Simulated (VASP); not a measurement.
# A single sheet of SrHBrO in VASP

How does a single sheet of SrHBrO behave as a surface?

Calculated with VASP 6.6.1; PBE with D3(BJ); plane waves and PAW (Br, Sr_sv, H, O).

### 1. The starting structure

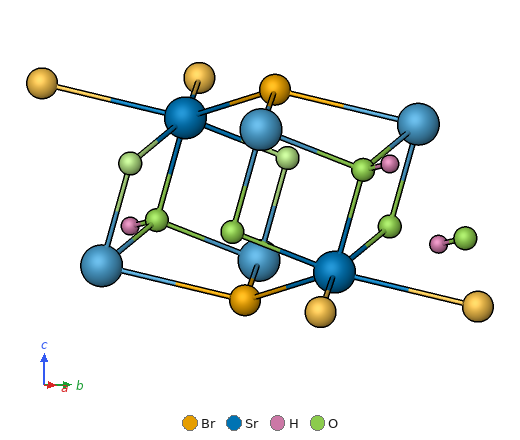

The starting structure, seen from the side, with the c axis up (bromine orange, strontium blue, hydrogen pink, oxygen green). Some periodic images of atoms are drawn too.

The cell holds 8 atoms: 2 Br, 2 Sr, 2 H and 2 O. Its edges and angles: a = 5.951 Å, b = 5.951 Å, c = 19.650 Å, α = 90.0°, β = 90.0°, γ = 42.8°. It derives from SrHBrO. 1 sheet cut from a layered arrangement of the crystal. Vacuum lies along c.

Coordinates:

```
Br Sr H O
1.0
     5.95058    0.00000    0.00000
     4.36894    4.04001    0.00000
     0.00000    0.00000   19.65031
Br Sr H O
2 2 2 2
Direct
  0.45168 0.45168 0.61833
  0.35448 0.35448 0.38167
  0.16136 0.16136 0.58109
  0.64480 0.64480 0.41891
  0.82397 0.82397 0.54311
  0.98219 0.98219 0.45689
  0.73747 0.73747 0.53478
  0.06868 0.06868 0.46522
```

### 2. Surface relaxation

All atoms relax at the fixed cell.

INCAR

```
SYSTEM = SrHBrO
PREC = Normal
ENCUT = 400
EDIFF = 1E-05
NELM = 120
ISMEAR = 0
SIGMA = 0.05
LREAL = .FALSE.
ALGO = Fast
GGA = PE
IVDW = 12
NBANDS = 32
LORBIT = 11
LWAVE = .FALSE.
LCHARG = .FALSE.
KPAR = 4
IBRION = 2
NSW = 40
ISIF = 2
EDIFFG = -0.03
POTIM = 0.4
MAXMIX = 40
IDIPOL = 3
LDIPOL = .TRUE.
DIPOL = 0.5 0.5 0.5
```

POSCAR

```
SrHBrO
1.0
    5.9505773880      0.0000000000      0.0000000000
    4.3689443940      4.0400118980      0.0000000000
    0.0000000000      0.0000000000     19.6503130456
Br Sr H O
2 2 2 2
Direct
    0.4516768450      0.4516768450      0.6183266910
    0.3544821180      0.3544821180      0.3816733090
    0.1613556330      0.1613556330      0.5810871630
    0.6448033300      0.6448033300      0.4189128370
    0.8239684070      0.8239684070      0.5431055900
    0.9821905560      0.9821905560      0.4568944100
    0.7374740370      0.7374740370      0.5347771590
    0.0686849260      0.0686849260      0.4652228410
```

KPOINTS

```
Automatic mesh
0
Gamma
6 6 1
0 0 0
```

PAW data sets: Br, Sr_sv, H and O (PBE family, release 64).

Run with:

```bash
$ mpirun -np 4 vasp_std
```

The log of the run:

```text
[banner, memory and clock lines left out]
running    4 mpi-ranks, on    1 nodes
[...]
LDA part: xc-table for (Slater+PW92), standard interpolation
 POSCAR, INCAR and KPOINTS ok, starting setup
[...]
entering main loop
       N       E                     dE             d eps       ncg     rms          rms(c)
DAV:   1     0.378469214934E+03    0.37847E+03   -0.17365E+04   952   0.943E+02
DAV:   2     0.156494910903E+02   -0.36282E+03   -0.35088E+03  1152   0.252E+02
DAV:   3    -0.423360260452E+02   -0.57986E+02   -0.57741E+02  1248   0.976E+01
DAV:   4    -0.441519246152E+02   -0.18159E+01   -0.18109E+01  1024   0.195E+01
[...]
RMM:  21    -0.387628684919E+02   -0.54353E-04   -0.55217E-05   857   0.261E-02    0.209E-03
RMM:  22    -0.387628924044E+02   -0.23912E-04   -0.30857E-05   735   0.197E-02    0.156E-03
RMM:  23    -0.387628959873E+02   -0.35829E-05   -0.17798E-05   604   0.154E-02
   1 F= -.39626957E+02 E0= -.39626957E+02  d E =-.396270E+02
[... from here on, the cycles between the ionic steps are left out ...]
   2 F= -.39627724E+02 E0= -.39627724E+02  d E =-.767179E-03
   4 F= -.39645194E+02 E0= -.39645194E+02  d E =-.115900E-01
   7 F= -.39652729E+02 E0= -.39652729E+02  d E =-.191246E-01
  10 F= -.39657059E+02 E0= -.39657059E+02  d E =-.428263E-02
  13 F= -.39658351E+02 E0= -.39658351E+02  d E =-.461100E-03
  16 F= -.39659008E+02 E0= -.39659008E+02  d E =-.633782E-04
  19 F= -.39659597E+02 E0= -.39659597E+02  d E =-.652817E-03
  22 F= -.39659912E+02 E0= -.39659912E+02  d E =-.163303E-03
  25 F= -.39659984E+02 E0= -.39659984E+02  d E =-.235306E-03
  28 F= -.39660074E+02 E0= -.39660074E+02  d E =-.887438E-04
  31 F= -.39660625E+02 E0= -.39660625E+02  d E =-.640377E-03
  34 F= -.39660662E+02 E0= -.39660662E+02  d E =-.676946E-03
  37 F= -.39660912E+02 E0= -.39660912E+02  d E =-.249850E-03
  39 F= -.39661262E+02 E0= -.39661262E+02  d E =-.599912E-03
  40 F= -.39661244E+02 E0= -.39661244E+02  d E =-.582711E-03
[...]
opt :   0.6385  next Energy=   -39.661267 (dE=-0.606E-03)
```

Run time: 9.3 min. Hardware: 4 MPI ranks of Intel Xeon Platinum 8488C (Sapphire Rapids), shared host; peak memory 1.7 GiB.

Lines that name or quote the potential files are left out of all logs, and their timing lines are given in words.

Parts of OUTCAR (step 2):

```text
 Edisp (eV)   -0.86490

 dipolmoment           0.000000      0.000000     -0.000003 electrons x Angstroem

 k-point     1 :       0.0000    0.0000    0.0000
  band No.  band energies     occupation
    ...
     20      -4.8596      2.00000
     21      -4.7406      2.00000
     22      -4.4366      2.00000
     23      -4.3193      2.00000
     24      -4.1250      2.00000
     25      -0.0219      0.00000
     26       0.7193      0.00000
     27       1.8406      0.00000
     28       2.1552      0.00000
     29       2.2440      0.00000
    ...

 Edisp (eV)   -0.86487

  Total      -4.18743    -3.23843    -1.48857    -0.43878    -0.05844    -0.14927
  in kB     -14.20192   -10.98333    -5.04857    -1.48813    -0.19820    -0.50626
  external pressure =      -10.08 kB  Pullay stress =        0.00 kB

 POSITION                                       TOTAL-FORCE (eV/Angst)
 -----------------------------------------------------------------------------------
      4.67560      1.83046     12.15035        -0.037095     -0.014523      0.010519
      3.64358      1.42643      7.49996         0.037095      0.014523     -0.010519
      1.59404      0.62405     11.38869         0.006871      0.002690     -0.027864
      6.72513      2.63284      8.26162        -0.006871     -0.002690      0.027864
      8.47345      3.31729     10.66802         0.018766      0.007347      0.027408
     10.16524      3.97961      8.98229        -0.018766     -0.007347     -0.027408
      7.57302      2.96478     10.53672        -0.046259     -0.018110      0.017006
      0.74616      0.29211      9.11359         0.046259      0.018110     -0.017006
 -----------------------------------------------------------------------------------
    total drift:                                0.000144      0.000056     -0.000042

  FREE ENERGIE OF THE ION-ELECTRON SYSTEM (eV)
  ---------------------------------------------------
  free  energy   TOTEN  =       -39.6612444697 eV

  energy  without entropy=      -39.6612444697  energy(sigma->0) =      -39.66124447

 vacuum level on the upper side and lower side of the slab         1.846         1.846

[... 19 further parts left out ...]
[key lines of the parts left out:]
E-fermi :  -3.8699
```

CONTCAR:

```
SrHBrO
   1.00000000000000
     5.9505773880000001    0.0000000000000000    0.0000000000000000
     4.3689443939999997    4.0400118980000004    0.0000000000000000
     0.0000000000000000    0.0000000000000000   19.6503130456000008
  Br              Sr              H               O
     2     2     2     2
Direct
     0.4530826439333954    0.4530826439333954    0.6183284855474310
     0.3530763190666060    0.3530763190666060    0.3816715144525692
     0.1544684336965594    0.1544684336965594    0.5795678697942724
     0.6516905293034421    0.6516905293034421    0.4204321302057273
     0.8211092141014242    0.8211092141014242    0.5428932408233943
     0.9850497488985772    0.9850497488985772    0.4571067591766056
     0.7338535701092617    0.7338535701092617    0.5362112425760425
     0.0723053928907398    0.0723053928907398    0.4637887574239574
```

Step by step (22 of 40):

```
step  energy less that of the first step (eV)  largest force (eV/Å)
   1                                   0.0000                0.3924
   3                                  -0.0066                0.3340
   5                                  -0.0255                0.1460
   7                                  -0.0258                0.1145
   8                                  -0.0258                0.1215
  10                                  -0.0301                0.1292
  12                                  -0.0309                0.2276
  14                                  -0.0320                0.0467
  16                                  -0.0321                0.0414
  18                                  -0.0324                0.0340
  20                                  -0.0328                0.1123
  21                                  -0.0328                0.1009
  23                                  -0.0330                0.0428
  25                                  -0.0330                0.0453
  27                                  -0.0331                0.0424
  29                                  -0.0332                0.0407
  31                                  -0.0337                0.1019
  33                                  -0.0337                0.1461
  34                                  -0.0337                0.1275
  36                                  -0.0338                0.1164
  38                                  -0.0342                0.0675
  40                                  -0.0343                0.0525
```

The atoms that moved most (Å):

| atom | dx | dy | dz | length |
| --- | --- | --- | --- | --- |
| Sr4 | 0.071 | 0.028 | 0.030 | 0.082 |
| Sr3 | -0.071 | -0.028 | -0.030 | 0.082 |
| O7 | -0.037 | -0.015 | 0.028 | 0.049 |
| O8 | 0.037 | 0.015 | -0.028 | 0.049 |
| H5 | -0.030 | -0.012 | -0.004 | 0.032 |
| H6 | 0.030 | 0.012 | 0.004 | 0.032 |
| Br1 | 0.015 | 0.006 | 0.000 | 0.016 |
| Br2 | -0.015 | -0.006 | 0.000 | 0.016 |

Final coordinates:

```xyz
8
Lattice="5.9506 0.0000 0.0000 4.3689 4.0400 0.0000 0.0000 0.0000 19.6503" Properties=species:S:1:pos:R:3
Br    4.6756    1.8305   12.1503
Br    3.6436    1.4264    7.5000
Sr    1.5940    0.6241   11.3887
Sr    6.7251    2.6328    8.2616
H     8.4735    3.3173   10.6680
H    10.1652    3.9796    8.9823
O     7.5730    2.9648   10.5367
O     0.7462    0.2921    9.1136
```

The run used up its steps with a largest force of 0.05 eV/Å at its last finished step, so it is continued.

### 3. Going on with the relaxation

The relaxation goes on from its last finished geometry.

INCAR: that of step 2 with these lines changed.

```diff
@@ -16,3 +16,3 @@
 KPAR = 4
-IBRION = 2
+IBRION = 1
 NSW = 40
@@ -20,3 +20,3 @@
 EDIFFG = -0.03
-POTIM = 0.4
+POTIM = 0.3
 MAXMIX = 40
```

POSCAR

```
SrHBrO
1.0
    5.9505773880      0.0000000000      0.0000000000
    4.3689443940      4.0400118980      0.0000000000
    0.0000000000      0.0000000000     19.6503130456
Br Sr H O
2 2 2 2
Direct
    0.4530826439      0.4530826439      0.6183284855
    0.3530763191      0.3530763191      0.3816715145
    0.1544684337      0.1544684337      0.5795678698
    0.6516905293      0.6516905293      0.4204321302
    0.8211092141      0.8211092141      0.5428932408
    0.9850497489      0.9850497489      0.4571067592
    0.7338535701      0.7338535701      0.5362112426
    0.0723053929      0.0723053929      0.4637887574
```

KPOINTS is that of step 2.

Run with:

```bash
$ mpirun -np 4 vasp_std
```

The log of the run:

```text
[... set-up lines as in an earlier step ...]
 entering main loop
       N       E                     dE             d eps       ncg     rms          rms(c)
DAV:   1     0.377729835896E+03    0.37773E+03   -0.17399E+04   960   0.943E+02
DAV:   2     0.155672261707E+02   -0.36216E+03   -0.35033E+03  1168   0.252E+02
DAV:   3    -0.423845514575E+02   -0.57952E+02   -0.57709E+02  1248   0.974E+01
DAV:   4    -0.441914923575E+02   -0.18069E+01   -0.18022E+01  1008   0.195E+01
DAV:   5    -0.443210715150E+02   -0.12958E+00   -0.12956E+00  1440   0.372E+00    0.231E+01
RMM:   6    -0.389227306738E+02    0.53983E+01   -0.20391E+01   832   0.163E+01    0.153E+01
RMM:   7    -0.388563237969E+02    0.66407E-01   -0.36866E+00   930   0.616E+00    0.101E+01
RMM:   8    -0.387699433818E+02    0.86380E-01   -0.77681E-01   905   0.437E+00    0.208E+00
RMM:   9    -0.387855520665E+02   -0.15609E-01   -0.27297E-01  1202   0.169E+00    0.750E-01
RMM:  10    -0.387908122403E+02   -0.52602E-02   -0.63571E-02  1163   0.977E-01    0.494E-01
RMM:  11    -0.387911712806E+02   -0.35904E-03   -0.30517E-02  1233   0.600E-01    0.254E-01
RMM:  12    -0.387923576792E+02   -0.11864E-02   -0.14928E-02  1318   0.371E-01    0.133E-01
RMM:  13    -0.387938910680E+02   -0.15334E-02   -0.87378E-03  1268   0.323E-01    0.874E-02
RMM:  14    -0.387946392006E+02   -0.74813E-03   -0.38078E-03  1283   0.226E-01    0.462E-02
RMM:  15    -0.387954753378E+02   -0.83614E-03   -0.20716E-03  1303   0.154E-01    0.328E-02
RMM:  16    -0.387958251012E+02   -0.34976E-03   -0.11123E-03  1273   0.126E-01    0.272E-02
RMM:  17    -0.387960020172E+02   -0.17692E-03   -0.61662E-04  1250   0.914E-02    0.213E-02
RMM:  18    -0.387960917137E+02   -0.89696E-04   -0.32319E-04  1150   0.624E-02    0.823E-03
WARNING in EDDRMM: call to ZHEGV failed, returncode =   6  3     13
RMM:  19    -0.387962080342E+02   -0.11632E-03   -0.17931E-04  1049   0.473E-02    0.944E-03
RMM:  20    -0.387963049404E+02   -0.96906E-04   -0.10429E-04  1021   0.369E-02    0.204E-03
RMM:  21    -0.387963540339E+02   -0.49094E-04   -0.56151E-05   846   0.269E-02    0.254E-03
RMM:  22    -0.387963722445E+02   -0.18211E-04   -0.31555E-05   726   0.205E-02    0.211E-03
RMM:  23    -0.387963735989E+02   -0.13545E-05   -0.19341E-05   634   0.163E-02
   1 F= -.39661246E+02 E0= -.39661246E+02  d E =-.396612E+02
 BRION: g(F)=  0.385E-03 g(S)=  0.000E+00
 bond charge predicted
       N       E                     dE             d eps       ncg     rms          rms(c)
DAV:   1    -0.387964370455E+02   -0.64801E-04   -0.35800E-02   904   0.104E+00    0.772E-02
RMM:   2    -0.387965279329E+02   -0.90887E-04   -0.12360E-03   851   0.178E-01    0.500E-02
RMM:   3    -0.387965219634E+02    0.59695E-05   -0.17882E-04   869   0.637E-02    0.257E-02
RMM:   4    -0.387965307507E+02   -0.87873E-05   -0.30109E-05   674   0.250E-02
   2 F= -.39661433E+02 E0= -.39661433E+02  d E =-.187757E-03
[...]
3 F= -.39661568E+02 E0= -.39661568E+02  d E =-.134457E-03
[...]
4 F= -.39661747E+02 E0= -.39661747E+02  d E =-.179501E-03
 BRION: g(F)=  0.134E-03 g(S)=  0.000E+00 retain N=  2 mean eig= 0.77
 eig:   0.774  0.774
 bond charge predicted
       N       E                     dE             d eps       ncg     rms          rms(c)
DAV:   1    -0.387969912359E+02   -0.17156E-03   -0.14407E-01   992   0.197E+00    0.140E-01
RMM:   2    -0.387973217576E+02   -0.33052E-03   -0.38218E-03   835   0.322E-01    0.707E-02
RMM:   3    -0.387973752561E+02   -0.53498E-04   -0.43057E-04   961   0.101E-01    0.585E-02
RMM:   4    -0.387973877159E+02   -0.12460E-04   -0.74015E-05   804   0.344E-02    0.578E-02
RMM:   5    -0.387973938837E+02   -0.61678E-05   -0.17604E-05   578   0.172E-02
   5 F= -.39662300E+02 E0= -.39662300E+02  d E =-.552873E-03
 BRION: g(F)=  0.103E-03 g(S)=  0.000E+00 retain N=  2 mean eig= 3.06
 eig:   3.061  3.061
 reached required accuracy - stopping structural energy minimisation
```

Run time: 75 s. Hardware: 4 MPI ranks; peak memory 1.6 GiB; 4.9 min of CPU time.

OUTCAR, selected parts (step 3):

```text
 Found     13 irreducible k-points:

   NELECT =      48.0000    total number of electrons

 Edisp (eV)   -0.86492

 dipolmoment           0.000000      0.000000     -0.000002 electrons x Angstroem

 E-fermi :  -3.8800

 k-point     1 :       0.0000    0.0000    0.0000
  band No.  band energies     occupation
    ...
     20      -4.8642      2.00000
     21      -4.7461      2.00000
     22      -4.4432      2.00000
     23      -4.3183      2.00000
     24      -4.1305      2.00000
     25      -0.0283      0.00000
     26       0.7139      0.00000
     27       1.8054      0.00000
     28       2.1497      0.00000
     29       2.2299      0.00000
    ...

 k-point     2 :       0.1667    0.0000    0.0000
  band No.  band energies     occupation
    ...
     20      -4.8214      2.00000
     21      -4.6884      2.00000
     22      -4.5549      2.00000
     23      -4.3956      2.00000
     24      -4.3729      2.00000
     25       0.4263      0.00000
     26       0.9990      0.00000
     27       1.9860      0.00000
     28       2.2332      0.00000
     29       2.3777      0.00000
    ...

 Edisp (eV)   -0.86491

  Total      -4.20315    -3.16292    -1.42084    -0.48096    -0.05920    -0.15121
  in kB     -14.25524   -10.72723    -4.81886    -1.63120    -0.20077    -0.51284
  external pressure =       -9.93 kB  Pullay stress =        0.00 kB

 POSITION                                       TOTAL-FORCE (eV/Angst)
 -----------------------------------------------------------------------------------
      4.66929      1.82799     12.15161        -0.025454     -0.009965     -0.000051
      3.64989      1.42890      7.49871         0.025454      0.009965      0.000051
      1.59526      0.62453     11.38548        -0.004597     -0.001800      0.001037
      6.72391      2.63236      8.26483         0.004597      0.001800     -0.001037
      8.47131      3.31645     10.67274        -0.003511     -0.001375      0.024027
     10.16739      3.98045      8.97758         0.003511      0.001375     -0.024027
      7.57054      2.96381     10.54019        -0.016055     -0.006286      0.010489
      0.74864      0.29309      9.11012         0.016055      0.006286     -0.010489
 -----------------------------------------------------------------------------------
    total drift:                                0.000173      0.000068     -0.000070

  FREE ENERGIE OF THE ION-ELECTRON SYSTEM (eV)
  ---------------------------------------------------
  free  energy   TOTEN  =       -39.6623000990 eV

  energy  without entropy=      -39.6623000990  energy(sigma->0) =      -39.66230010

 reached required accuracy - stopping structural energy minimisation

 vacuum level on the upper side and lower side of the slab         2.038         2.037

 total charge
# of ion       s       p       d       tot
------------------------------------------
    1        1.600   3.283   0.002   4.885
    2        1.600   3.283   0.002   4.885
    3        2.004   5.771   0.193   7.968
    4        2.004   5.771   0.193   7.968
    5        0.617   0.116   0.000   0.733
    6        0.617   0.116   0.000   0.733
    7        1.580   3.578   0.000   5.158
    8        1.580   3.578   0.000   5.158
--------------------------------------------------
tot         11.603  25.496   0.389  37.489

[... 8 parts as in an earlier step ...]

[... 6 further parts left out ...]
```

CONTCAR:

```
SrHBrO
   1.00000000000000
     5.9505773880000001    0.0000000000000000    0.0000000000000000
     4.3689443939999997    4.0400118980000004    0.0000000000000000
     0.0000000000000000    0.0000000000000000   19.6503130456000008
  Br              Sr              H               O
     2     2     2     2
Direct
     0.4524714482286411    0.4524714482286411    0.6183925672726611
     0.3536875147713532    0.3536875147713532    0.3816074327273383
     0.1545868283826352    0.1545868283826352    0.5794045954385065
     0.6515721346173660    0.6515721346173660    0.4205954045614932
     0.8209011016780491    0.8209011016780491    0.5431331239159608
     0.9852578613219524    0.9852578613219524    0.4568668760840393
     0.7336129907941894    0.7336129907941894    0.5363881284241077
     0.0725459722058123    0.0725459722058123    0.4636118715758922
```

The gap is read on the k-mesh alone, so it is an upper bound where the band edges lie off the mesh. The run keeps the 4 symmetry operations of its start, so it cannot find a distortion of lower symmetry.

Relaxation path:

```csv
step,energy less that of the first step (eV),largest force (eV/Å)
1,0.0000,0.0517
2,-0.0002,0.0732
3,-0.0003,0.0378
4,-0.0005,0.0320
5,-0.0011,0.0273
```

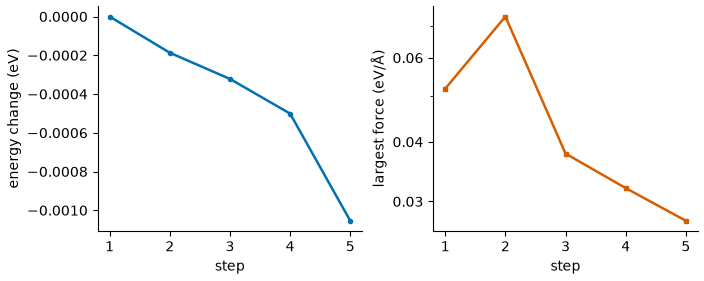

Energy and largest force along the relaxation.

Final coordinates:

```xyz
8
Lattice="5.9506 0.0000 0.0000 4.3689 4.0400 0.0000 0.0000 0.0000 19.6503" Properties=species:S:1:pos:R:3
Br    4.6693    1.8280   12.1516
Br    3.6499    1.4289    7.4987
Sr    1.5953    0.6245   11.3855
Sr    6.7239    2.6324    8.2648
H     8.4713    3.3165   10.6727
H    10.1674    3.9805    8.9776
O     7.5705    2.9638   10.5402
O     0.7486    0.2931    9.1101
```

Numbers from this step:

| Property | Result |
| --- | --- |
| electronic cycles | 39 |
| electrons | 48 |
| free energy (TOTEN) | -39.66 eV |
| Fermi energy | -3.88 eV |
| metallic | no |
| dipole moment | 0, 0, -2.00e-6 e·Å |
| gap on the k-mesh | 4.102 eV |
| least direct gap on the k-mesh | 4.102 eV |

The run ended after 5 ionic steps, 0.001 eV below its first step, once the forces on the free atoms met EDIFFG = -0.03.

[end of part 1 of 3]

[Lines on the potential files, build, host, timing and source positions are cut from VASP's logs without a mark.]

[Logs are printed without paths, hosts, clocks, repeated set-up lines and the standing remarks that a program may print on its own settings, such as how far it seeks lower states.]

[Hosts, paths, dates, database ids (printed as entryN), source tags and the programs' standing remarks are cut or masked in the printed files.]

[Runs that stopped without an error message from VASP are left out.]

[In band tables of VASP the shares of atoms and orbitals are scaled to a sum of 1 inside the atoms' spheres.]
